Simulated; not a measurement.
Below: the site moment of Gd2SO2, space group P-3m1.

Level of theory: PBE with U = 6 eV on Gd f; plane-wave spin-polarised DFT, collinear, default PAW files, self-consistent single point. Settings: cutoff 420 eV, 8×8×2 k-mesh, Fermi-Dirac occupations, smearing width 0.02 eV, initial order antiferro q=(0,0,1/2) +--+, supercell matrix ([1, 0, 0], [0, 1, 0], [0, 0, 2]), start orbitals atoms, PAW set soft 2, starting moments 7 -7 -7 7 0 0 0 0 0 0 μB. Functional: PBE with U = 6 eV on Gd f. The state is antiferromagnetic and need not be the lowest. The cell is a database entry; whether it is the phase that this substance takes at low temperature was not checked, so the results belong to this structure alone. The 4f shell is half filled, so it carries no orbital moment to first order.

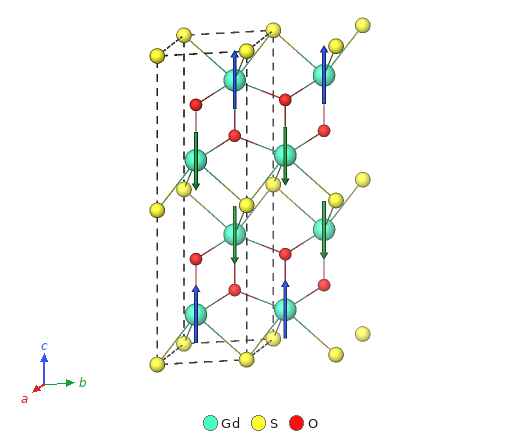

Site moment as arrows, the longest 6.87 μB. Up and down stand for the sign. Arrows give size and sign along the axis of quantisation, drawn up and down the page. The two directions have two colours. Bonds to atoms that aren't drawn are left out. 1×2×1 cells are drawn. Some periodic images of atoms are drawn too.

**Question.** Read off the main features.

Of the site moment by atom, the largest in size is 6.87 μB, on Gd1. By Hund's rule a half-filled 4f shell holds seven parallel spins, so Gd carries about 7 μB. Opposed moments of equal size cancel, so the cell has no net moment. Symmetry leaves 3 kinds of site among the 10 atoms, and equivalent atoms carry values of equal size.

Site moment by atom:

| atom | site moment (μB) |
| --- | --- |
| Gd1 | 6.87 |
| Gd2 | -6.87 |
| Gd3 | -6.87 |
| Gd4 | 6.87 |
| S5 | -0.03 |
| S6 | 0.03 |
| O7 | -0.02 |
| O8 | 0.02 |
| O9 | 0.02 |
| O10 | -0.02 |

The run (SCF, PBE+U, spin-polarised, Gd2SO2, 10 atoms, k-mesh 8×8×2, cutoff 420 eV) took 28 s on 4 threads of Arm Neoverse V1, shared host.

[Hosts, paths, dates, database ids (printed as entryN), source tags and the programs' standing remarks are cut or masked in the printed files.]

[Where a cell is said to come from a database of computed structures, the database is the Materials Project.]
